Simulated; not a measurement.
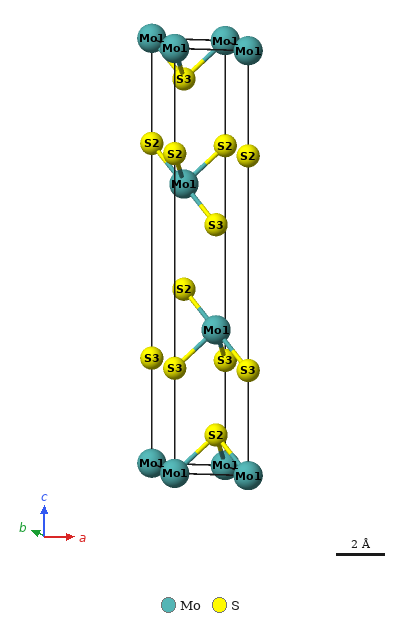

Figure 1. The structure (ball-and-stick view of the cell 3 times as large as that of the calculation, set on its symmetry axes, seen slightly off an axis; atoms are numbered from 1 in the order of the input). Near neighbours in the crystal (not all of them lie inside the picture): Mo has 6 S at 2.42 Å; S has 3 Mo at 2.42 Å.

# Run report: MoS2, single-point calculation

- system: MoS2 (R-3m, 3 atoms in the cell)
- method: DFT, LDA, plane waves, PAW, no spin polarisation

The structure derives from an entry of the Crystallography Open Database. The geometry comes from this level: r2scan-rvv10. It belongs to a series of runs on one base structure; here: hamiltonian.xc = lda. Figures and captions count atoms from 1; the log counts them from 0 in places.

### The program's output
```
basis.fft_grid_basis auto: the FFT boxes are laid along the combinations [[1, 0, -1], [0, 1, -1], [0, 0, 1]] of the cell's own vectors, 3.193, 3.193 and 6.350 Å long. The dense box has 24×24×45 points. Along the cell's own vectors, as sized, it would have 45×45×45, 3.52 times as many. Of the 12 symmetry operations that the crystal satisfies within crystal.symmetry.tolerance (time reversal apart; of a slab, those that keep its plane) the dense box along the cell's own vectors carries 12, and the one as laid loses 8 of those. basis.fft_grid_basis: typed keeps the cell's own vectors: state it where this run's energies or levels are differenced outside the engine with another run's, or held beside a run that keeps those vectors.
scf.n_extra_bands = 4 over 13 filled bands (N_el = 26.0): the run solves 17 bands
Engine: dft, aarch64-unknown-linux-gnu
Pseudopotentials: kind: paw
Pseudopotential: Mo, paw, valence charge 14, recommended cutoff 420 eV (normal), Mo.paw
Pseudopotential: S, paw, valence charge 6, recommended cutoff 420 eV (normal), S.paw
Functional definition: SPW92
  exchange = slater_x
  correlation = pw_c
Crystal: 3 atoms, lattice volume = 53.658 Å³
Basis set: ecut = 420 eV, 1059 PW (Γ), FFT grids on a1−a3, a2−a3, a3
Bands: 17, of which v1, the nominal top of the filled ones, is band 13 counted from 1 (12 counted from 0)
Symmetry: 12 space group operations
Space group: R-3m (ITA 166), of the structure as read, at distance tolerance 3.8e-5 Å
k-points: 32 of 216
Non-local potential: Mo, projectors of the file, l = 0: 3, l = 1: 2, l = 2: 2, l = 3: 1
Non-local potential: S, projectors of the file, l = 0: 2, l = 1: 2, l = 2: 2
PAW form: soft (Blöchl's): semilocal exchange-correlation on the pseudo side does not see the compensation charge
PAW frozen core: Mo, regenerated for the run's functional, and the local potential with it (the file was generated under x = pbe(κ = 0.804, μ = 0.2195149727645171), c = pbe(β = 0.06672455060314922))
PAW frozen core: S, regenerated for the run's functional, and the local potential with it (the file was generated under x = pbe(κ = 0.804, μ = 0.2195149727645171), c = pbe(β = 0.06672455060314922))
PAW one-centre angular grid: Mo, 590 points (default); XC on 64 Gauss nodes
PAW one-centre angular grid: S, 110 points (default); XC on 64 Gauss nodes
Initial density: superposition of atomic densities (neutral atoms: chi_scale 0, normalization atom), corrected by the library's trained network
Initial wavefunctions: pseudopotential atomic-orbital guess
Functional: x = slater, c = lda
SCF iter   1: F=—  HF=-6584.060738 eV  |F-HF|=—  |Δ(HF+E_count)|=         —  Δρ=7.08e-3  dr2=1.55e-2  ethr=1.77e-3  ⟨swp⟩=6.0  Hψ=3016  notcnv=0
preconditioner: auto → Kerker (q_TF=auto, 2.418 Å⁻¹)  [metal: Δε(μ)=0.029 eV  Ē_g=7.864 eV  σ=0.020 eV  W_gap=0.35  n_scr=16 (ndim 8)  ℏωp=21.5 eV  f_vac=0.009  D(μ)=1.36/eV (n_scr^D=4)]
SCF iter   2: F=—  HF=-6584.058893 eV  |F-HF|=—  |Δ(HF+E_count)|=   1.84e-3  Δρ=3.82e-3  dr2=5.20e-3  ethr=5.96e-5  ⟨swp⟩=1.5  Hψ=849  notcnv=0
SCF iter   3: F=—  HF=-6584.057874 eV  |F-HF|=—  |Δ(HF+E_count)|=   1.02e-3  Δρ=6.42e-4  dr2=5.30e-4  ethr=2.00e-5  ⟨swp⟩=2.9  Hψ=876  notcnv=0
SCF iter   4: F=—  HF=-6584.057774 eV  |F-HF|=—  |Δ(HF+E_count)|=   9.98e-5  Δρ=2.07e-4  dr2=7.95e-5  ethr=2.04e-6  ⟨swp⟩=2.1  Hψ=731  notcnv=0
SCF iter   5: F=—  HF=-6584.057761 eV  |F-HF|=—  |Δ(HF+E_count)|=   1.28e-5  Δρ=6.91e-5  dr2=8.81e-6  ethr=3.06e-7  ⟨swp⟩=2.0  Hψ=721  notcnv=0
SCF iter   6: F=—  HF=-6584.057760 eV  |F-HF|=—  |Δ(HF+E_count)|=   7.03e-7  Δρ=1.90e-5  dr2=3.61e-7  ethr=3.39e-8  ⟨swp⟩=2.1  Hψ=658  notcnv=0
SCF iter   7: F=-6584.057760 eV  HF=-6584.057760 eV  |F-HF|=4.43e-9  |Δ(HF+E_count)|=   3.61e-8  Δρ=4.40e-6  dr2=1.32e-8  ethr=3.85e-10  ⟨swp⟩=5.4  Hψ=2141  notcnv=0
SCF 1 converged in 7 iterations: F = -6584.057760 eV  dr2 = 1.32e-8
  greatest PAW one-centre occupation: 0.999 electrons in one spin orbital (limit 2), on the Mo atom at site 0 (counted from 0), in its partial waves of l = 0
```

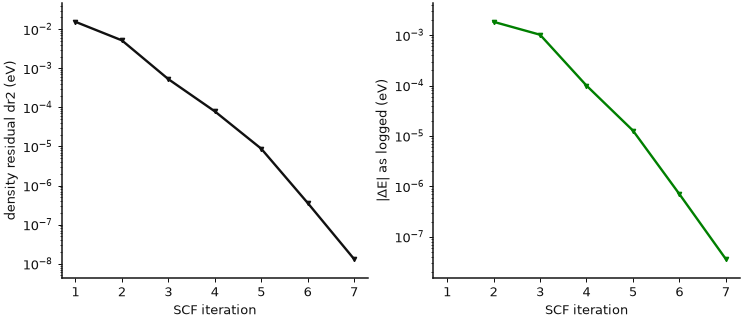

Figure 2. Convergence of the self-consistent field: density residual dr2 and size of the energy change against the SCF iteration. The residual falls at every step.

```
SCF converged after 7 iterations
Free energy (F): -6584.057760 eV
Harris-Foulkes:  -6584.057760 eV  (|F-HF|=4.43e-9)
Internal energy: -6584.056162 eV  (E = F + TS)
E sigma→0 (E₀):  -6584.056961 eV
Entropy (-TS):   -0.001599 eV (-0.533 meV/atom)
Fermi energy:    10.639861 eV
--- Per-component energies (eV) ---
  E_band       = -161.238044
  E_kinetic    = 655.570204
  E_local      = -1908.009068  (includes V_loc(G=0)·N_el)
  E_nonlocal   = 206.373651
  E_hartree    = 723.536530
  E_xc         = -375.081582
  E_vxc        = -404.315899  (∫ρ·V_xc dr)
  E_paw        = -4226.657108  (= ΣΔE_a)
  E_vpaw       = -157.933463  (= ΣTr[D̂ρ^β])
  E_aug_tail   = 0.000033  (compensation charges beyond the density's cutoff)
  E_ewald      = -1660.568033
  E_core_change = 0.779211  (= ΣΔE_core)
  E_smearing   = -0.001599  (= −TS)
  E_closure    = 0.000000  (closes the sum)
  Σ components = -6584.057760   (vs F -6584.057760, Δ=0.00e0)
--- Forces (eV/Å), atoms counted from 1 ---
  atom   1  Mo    -0.00000000     0.00000000    -0.00000000
  atom   2  S      0.00000000    -0.00000000    -0.24545660
  atom   3  S      0.00000000     0.00000000     0.24545660
  max |Σ_I F_I| component: 5.25e-31 eV/Å
--- Stress (GPa, compression-positive) ---
       -6.284833       0.000000       0.000000
        0.000000      -6.284833       0.000000
        0.000000      -0.000000      -4.095371
  P = ⅓ Tr σ = -5.5550 GPa (-55.550 kbar)
--- Band table (eV; the first three rows and the last of 32) ---
  k-point 0: bands = ["-50.8206", "-24.9344", "-24.8522", "-24.8522", "-4.1357", "-2.5219", "3.8452", "6.8783", "6.8783", "9.2746", "9.5136", "9.8678", "9.8678", "10.6629", "10.6629", "13.9969", "13.9969"]
  k-point 1: bands = ["-50.8115", "-24.9448", "-24.9161", "-24.8734", "-3.7090", "-2.4378", "4.3859", "6.1510", "7.0565", "7.9854", "9.0406", "9.2550", "9.6461", "10.9861", "11.4798", "13.3929", "13.8144"]
  k-point 2: bands = ["-50.7933", "-25.1257", "-24.9155", "-24.8796", "-2.7898", "-2.1170", "4.9433", "5.3456", "6.2602", "6.9176", "8.0589", "9.0586", "9.0875", "11.7677", "11.9678", "13.8946", "14.1790"]
  k-point 31: bands = ["-50.8206", "-24.9345", "-24.8522", "-24.8522", "-3.8039", "-3.0392", "5.0136", "6.8519", "6.9018", "6.9018", "9.8822", "9.8822", "10.5265", "10.5265", "10.7566", "14.1416", "14.1416"]
```

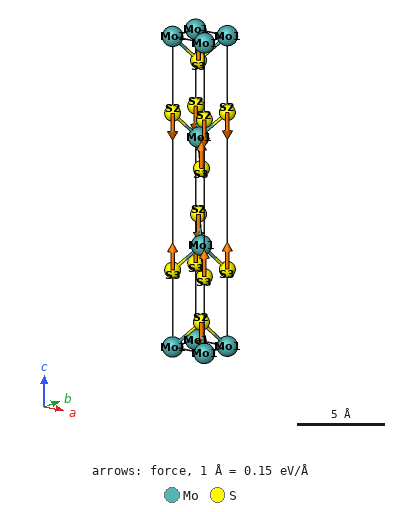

Figure 3. Forces on the atoms as orange arrows (ball-and-stick view of the cell 3 times as large as that of the calculation, set on its symmetry axes, seen slightly off an axis; atoms are numbered from 1 in the order of the input). The largest act on S2, S3 (0.25 eV/Å). The geometry is not a stationary point of this energy.

This output came from the following input.

### Input
```yaml
crystal:
  lattice:
    - [1.5965478212, 0.9217673143, 6.0769183289]
    - [-1.5965478212, 0.9217673143, 6.0769183289]
    - [0.0, -1.8435346286, 6.0769183289]
  atoms:
    - { symbol: Mo, position: [0.0, 0.0, 0.0] }
    - { symbol: S, position: [0.7525775323, 0.7525775323, 0.7525775323] }
    - { symbol: S, position: [0.2474224677, 0.2474224677, 0.2474224677] }
kpoints:
  mp_grid: { grid: [6, 6, 6] }
hamiltonian:
  xc: lda
scf:
  occupations: { method: fermi_dirac, width: 0.02 }
  n_extra_bands: 4
output:
  forces: true
  stress: true
  eigenvalues: true
```

Launched with:
```bash
dft run input.yaml --threads 4 --pin off --max-ram 3686MiB --backend cpu --events-out ev --progress --plain --runs-dir out
```

### Results in brief

| quantity | value |
| --- | --- |
| outcome | converged |
| space group (tolerance 0.01 Å) | R-3m (166) |
| electrons treated | 26 |
| free energy | −6584.0578 eV |
| Fermi energy | 10.640 eV |
| band gap | none (metallic) |
| pressure | −5.56 GPa |
| largest force (length of the vector) | 0.245 eV/Å |
| hardware | 4 threads of Arm Neoverse N1, 24 GiB of memory available, shared host |
| wall time | 0.98 s (CPU time 3 s) |
| peak memory | 0.31 GiB |

Settings chosen away from the usual ones: hamiltonian.xc = lda. The cell is under a tension of 5.6 GPa at this level, so it is not at its equilibrium volume.
